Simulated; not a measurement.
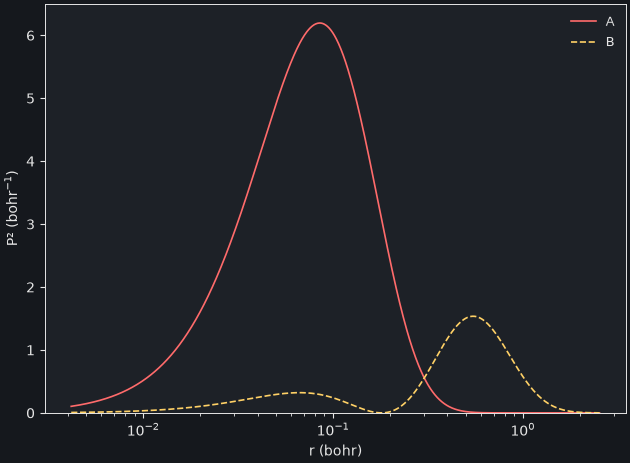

The magnesium ion Mg²⁺ in the configuration [Ne]. All numbers are computed, not measured: scalar-relativistic Kohn-Sham, TASK exchange with Perdew-Wang LDA correlation, spin-unpolarised, spherical densities, finite nucleus (the in-house radial solver).

The plot shows the radial probability densities P² of 2s and 1s.

Which curve belongs to which orbital?

A is 1s; B is 2s. 1s: outer maximum at 0.0851 bohr, ⟨r⟩ = 0.131 bohr, 0 nodes, eigenvalue −1291 eV; 2s: outer maximum at 0.547 bohr, ⟨r⟩ = 0.695 bohr, 1 node, eigenvalue −104.0 eV.

Timing: the run behind this took 0.29 s (wall time) on one thread (processor not recorded).
